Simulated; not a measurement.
## Energy of Pb along an even scaling of the cell

System: Pb (Fm-3m, 1 atom in the cell).
Method: DFT, r2SCAN, PAW with the program's default frozen-core files, scalar-relativistic; elastic constants from stresses of strained cells, no spin polarisation.

The 7 runs differ only in the geometry, by an even scaling of the cell at fixed fractional positions. The structure derives from an entry of the Crystallography Open Database.

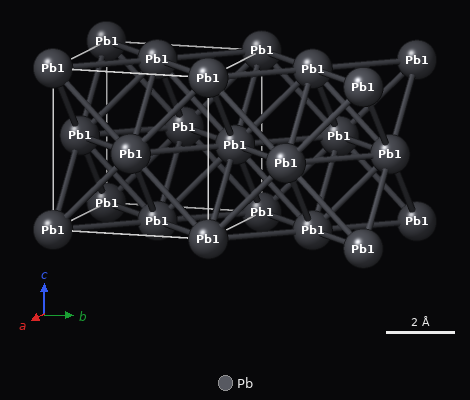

Figure 1. The structure of run 4 (ball-and-stick view of the cell 4 times as large as that of the calculation, set on its symmetry axes, repeated 1 × 2 × 1, seen slightly off an axis; atoms are numbered from 1 in the order of the input).

### Input of run 4
```yaml
crystal:
  lattice:
    - [0.0, 2.43490176963, 2.43490176963]
    - [2.43490176963, 0.0, 2.43490176963]
    - [2.43490176963, 2.43490176963, 0.0]
  atoms:
    - { symbol: Pb, position: [0.0, 0.0, 0.0] }
kpoints:
  mp_grid: { grid: [20, 20, 20] }
scf:
  occupations: { method: fermi_dirac, width: 0.05 }
hamiltonian:
  xc: r2scan
  pseudopotentials: { kind: paw }
elastic:
  mode: relaxed_ion
  stencil: two_point
  amplitude: 0.005
```

Command:
```bash
dft run input.yaml --threads 1 --pin off --max-ram 3072MiB --backend cpu --events-out ev --progress --plain --runs-dir out
```

Lattice vectors (Å) and fractional positions of run 4:
```
   0.000000    2.434902    2.434902
   2.434902    0.000000    2.434902
   2.434902    2.434902    0.000000
Pb  0.000000  0.000000  0.000000
```

Run 6 differs from it as follows:
```diff
-    - [0.0, 2.43490176963, 2.43490176963]
-    - [2.43490176963, 0.0, 2.43490176963]
-    - [2.43490176963, 2.43490176963, 0.0]
+    - [0.0, 2.47889735032, 2.47889735032]
+    - [2.47889735032, 0.0, 2.47889735032]
+    - [2.47889735032, 2.47889735032, 0.0]
```

### Results, with one run withheld

```csv
run,volume per atom (Å³),"free energy per atom, from the lowest run given (meV)",pressure (GPa)
1,25.340,221.83,15.00
2,26.659,119.82,10.00
3,27.661,67.08,6.97
4,28.872,26.05,3.99
5,29.886,7.37,1.98
6,30.465,?,?
7,31.133,0.00,0.00
```

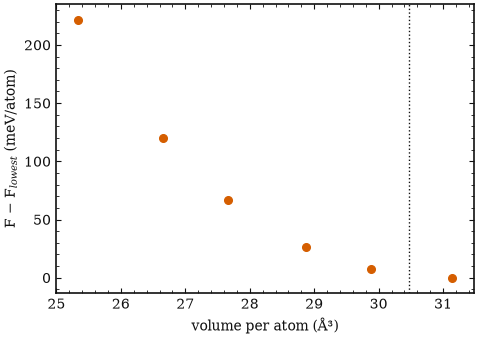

Figure 2. Free energy per atom of the runs given; the dotted line marks run 6.

What should run 6 give?

A cubic polynomial in V^(−2/3) (the Birch–Murnaghan form), fitted to the 6 runs given, misses them by at most 0.03 meV per atom. With x = V^(−2/3) − 0.10807 Å⁻², it reads F = 47.888 + 13876 x + 1.0305e+06 x² + 3.6364e+06 x³ (meV per atom). At run 6 it gives 1.99 meV per atom, and the run itself gives 2.03. The slope of the fit gives a pressure −dF/dV of 1.00 GPa there, and the run prints 1.00 GPa. The fit has its minimum at 31.118 Å³ per atom, where V d²F/dV² gives 44.6 GPa: the bulk modulus at this level, since symmetry fixes the shape and the positions.

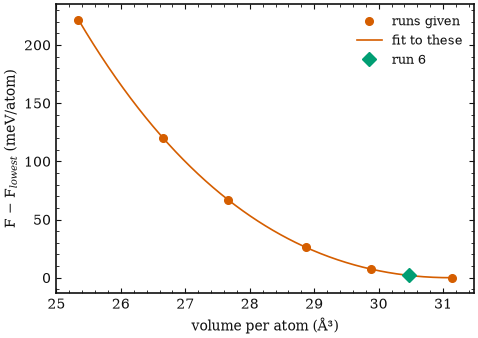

Figure 3. The fit and the withheld run.

### Output, shortened to warnings, some set-up lines, iterations and results (run 6)
```
Basis set: ecut = 500 eV, 749 PW (Γ), exchange–correlation on 108×108×108 points (64 copies of the dense FFT grid, shifted against one another)
Symmetry: 48 space group operations
k-points: 256 of 8000
Initial density: superposition of atomic densities (neutral atoms: chi_scale 0, normalization atom), corrected by the library's trained network
[...]
SCF iter   1: F=—  HF=-11920.856993 eV  |F-HF|=—  |Δ(HF+E_count)|=         —  Δρ=6.57e-3  dr2=9.27e-3  dr2_τ=6.39e-4  ethr=1.77e-3  ⟨swp⟩=6.0  Hψ=19448  notcnv=0
SCF iter   2: F=—  HF=-11920.857021 eV  |F-HF|=—  |Δ(HF+E_count)|=   2.84e-5  Δρ=3.03e-3  dr2=2.20e-3  dr2_τ=5.45e-5  ethr=6.62e-5  ⟨swp⟩=3.0  Hψ=7640  notcnv=0  defer=38
SCF iter   3: F=—  HF=-11920.856746 eV  |F-HF|=—  |Δ(HF+E_count)|=   2.75e-4  Δρ=3.22e-4  dr2=3.51e-5  dr2_τ=2.00e-6  ethr=1.57e-5  ⟨swp⟩=2.0  Hψ=5415  notcnv=0  defer=38
SCF iter   4: F=—  HF=-11920.856807 eV  |F-HF|=—  |Δ(HF+E_count)|=   6.05e-5  Δρ=1.10e-4  dr2=3.48e-6  dr2_τ=1.71e-7  ethr=2.51e-7  ⟨swp⟩=2.8  Hψ=4223  notcnv=0  defer=38
SCF iter   5: F=—  HF=-11920.856810 eV  |F-HF|=—  |Δ(HF+E_count)|=   3.47e-6  Δρ=2.96e-5  dr2=1.67e-7  dr2_τ=6.41e-9  ethr=2.49e-8  ⟨swp⟩=2.8  Hψ=4587  notcnv=0  defer=38
[... 41 lines ...]
SCF iter   2: F=—  HF=-11920.856774 eV  |F-HF|=—  |Δ(HF+E_count)|=   3.56e-8  Δρ=7.45e-7  dr2=1.59e-10  dr2_τ=4.56e-12  ethr=6.09e-12  ⟨swp⟩=2.0  Hψ=21012  notcnv=0  defer=100
SCF iter   3: F=—  HF=-11920.856774 eV  |F-HF|=—  |Δ(HF+E_count)|=  1.33e-10  Δρ=4.53e-7  dr2=5.90e-11  dr2_τ=6.99e-13  ethr=1.14e-12  ⟨swp⟩=2.0  Hψ=14493  notcnv=0  defer=100
SCF iter   4: F=—  HF=-11920.856774 eV  |F-HF|=—  |Δ(HF+E_count)|=  7.64e-11  Δρ=3.74e-8  dr2=2.45e-13  dr2_τ=1.78e-14  ethr=4.21e-13 (applied; sched 1.00e-12)  ⟨swp⟩=2.8  …
SCF iter   5: F=-11920.856774 eV  HF=-11920.856774 eV  |F-HF|=1.82e-12  |Δ(HF+E_count)|=  1.82e-12  Δρ=9.84e-9  dr2=1.92e-14  dr2_τ=6.79e-16  ethr=1.00e-12  ⟨swp⟩=4.7  …
SCF 6 converged in 5 iterations: F = -11920.856774 eV  dr2 = 1.92e-14
SCF converged after 2 iterations
Free energy (F): -11920.856810 eV
Harris-Foulkes:  -11920.856810 eV  (|F-HF|=5.46e-12)
Internal energy: -11920.852495 eV  (E = F + TS)
E sigma→0 (E₀):  -11920.854653 eV
Entropy (-TS):   -0.004316 eV (-4.316 meV/atom)
Fermi energy:    10.887729 eV
--- Per-component energies (eV) ---
  E_band       = -46.305492
  E_kinetic    = 288.580626
  E_local      = -1020.404500  (includes V_loc(G=0)·N_el)
  E_nonlocal   = 350.335157
  E_hartree    = 406.592219
  E_xc         = -208.068527
  E_vxc        = -145.092209  (∫ρ·V_xc dr)
  E_paw        = -10433.837665  (= ΣΔE_a)
  E_vpaw       = -343.657840  (= ΣTr[D̂ρ^β])
  E_aug_tail   = 0.000020  (compensation charges beyond the density's cutoff)
  E_vtau       = 10.748817  (kinetic-family band-sum trace: ∫τ·v_τ [+ j·A + Jᵃ·Aᵃ] dr)
  E_ewald      = -1305.015326
  E_core_change = 0.965502  (= ΣΔE_core)
  E_smearing   = -0.004316  (= −TS)
  E_closure    = 0.000000  (closes the sum)
  Σ components = -11920.856810   (vs F -11920.856810, Δ=0.00e0)
--- Forces (eV/Å), atoms counted from 1 ---
  atom   1  Pb     0.00000000    -0.00000000     0.00000000
  max |Σ_I F_I| component: 1.37e-29 eV/Å
--- Stress (GPa, compression-positive) ---
        0.996808      -0.000000       0.000000
       -0.000000       0.996808       0.000000
        0.000000      -0.000000       0.996808
  P = ⅓ Tr σ = 0.9968 GPa (9.968 kbar)
--- Elastic constants: 2 strain directions × 2 members + reference (group order 48) ---
  dense FFT box of the reference and of every strained cell: 27×27×27
  strains applied: 11, 23; error gains: componentwise 1.00 (the most a stress slope's error grows in a printed constant), spectral 1.73 (1 for all six strains in a standard setting)
  C = ∂σ_k/∂η_j (tension-positive GPa; Voigt order 11 22 33 23 13 12):
        50.760     47.647     47.647     -0.000      0.000     -0.000
        47.647     50.760     47.647     -0.000     -0.000      0.000
        47.647     47.647     50.760     -0.000      0.000      0.000
         0.000      0.000      0.000     14.662      0.000     -0.000
         0.000     -0.000     -0.000     -0.000     14.662      0.000
         0.000     -0.000      0.000     -0.000     -0.000     14.662
  reference stress σ⁰ (GPa):     -0.997     -0.997     -0.997      0.000     -0.000      0.000
  C* (energy form; C + prestress term) asymmetry max|C*_kj − C*_jk| = 3.553e-14 GPa — a small one proves nothing (zero by symmetry where the batch's group is 432, −43m or m−3m); a large one is finite-difference/SCF noise where every solve meets its electron count
  moduli (Voigt/Reuss/Hill, GPa): K = 48.68/48.68/48.68   G = 9.42/3.36/6.39   E = 18.36   ν = 0.437
[...]
```

Notes: Spin–orbit coupling is left out, which matters for Pb.

Run times: 7 timed runs behind this (r2SCAN elastic-constant) needed 96 s to 2 min of wall time each (median 1.8 min), on one thread of Intel Xeon Platinum 8488C (Sapphire Rapids). The hosts were shared, so the times are rough. The program was a development build.
